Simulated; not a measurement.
System: MoS2, space group P2_1/m, close to Cmcm, 6 atoms in the cell.

```
Mo S
1.0
     3.16900    0.01585    0.00000
    -1.57078    2.73651    0.00000
     0.00000    0.00000   12.32400
Mo S
2 4
Direct
  0.66667 0.33333 0.75000
  0.33333 0.66667 0.25000
  0.66667 0.33333 0.37700
  0.33333 0.66667 0.87700
  0.66667 0.33333 0.12300
  0.33333 0.66667 0.62300
```

Method: PBEsol, built-in PAW, no spin polarisation, no spin-orbit coupling, 8×8×2 k mesh, 420 eV cutoff, Fermi-Dirac smearing of 0.05 eV.

Predict the main features of the band structure. The path is Γ–Y–H–C–E–M1–A–X–H1|M–D–Z|Y–D.

The bands leave a gap. The gap along this path is 1.03 eV and indirect, from the valence-band top at Γ to the conduction-band bottom at H; the smallest direct gap is 1.65 eV, at H. Points of the k mesh off the path narrow it to 0.93 eV. The top valence level at Γ is a single band, not degenerate (spin aside). The top valence band spans 1.6 eV and the lowest conduction band 1.0 eV. The direct gaps are 2.95 eV at E, 2.87 eV at C and 2.91 eV at Y.

Spin-orbit coupling is left out, which matters for Mo. The PAW data sets were made with another functional. The cell is under a strain of +1 % (shear). LDA, GGA and most meta-GGA functionals understate gaps. In reduced coordinates of the cell that was run, Y is (0.5, 0, 0), H is (0.667, −0.336, 0), C is (0.5, −0.5, 0), E is (0.5, −0.5, 0.5), M1 is (0.333, −0.664, 0.5), A is (0, −0.5, 0.5), X is (0, −0.5, 0), H1 is (0.333, −0.664, 0), M is (0.667, −0.336, 0.5), D is (0.5, 0, 0.5) and Z is (0, 0, 0.5).

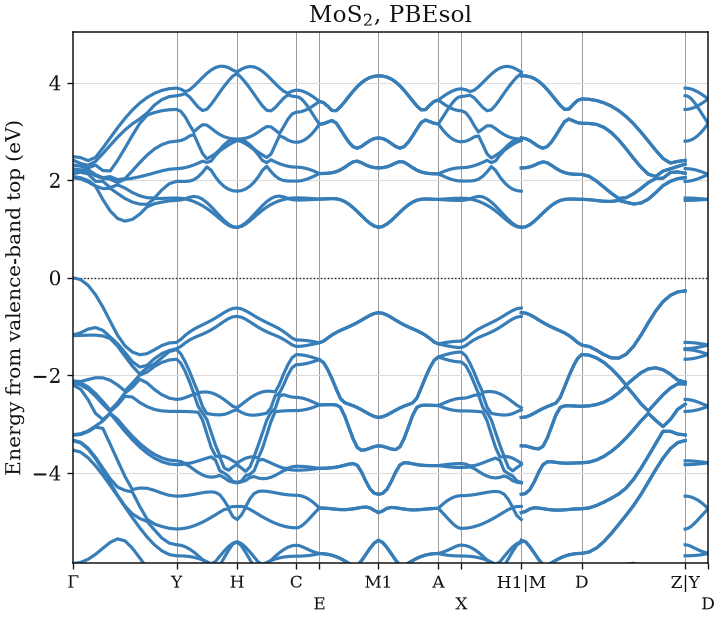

Band structure. Energies are counted from the top of the valence band.

Timing: the PBEsol band structure behind this (6 atoms in its input) took 38 s (wall time) on 2 threads of Intel Xeon at 2.5 GHz (Skylake/Cascade Lake), with a peak memory of 0.6 GiB. The command was `dft run input.yaml --threads 2 --pin off --max-ram 5632MiB --backend cpu --events-out ev --progress --plain --runs-dir out`. The host was shared, so the time is rough. The program was a development build.
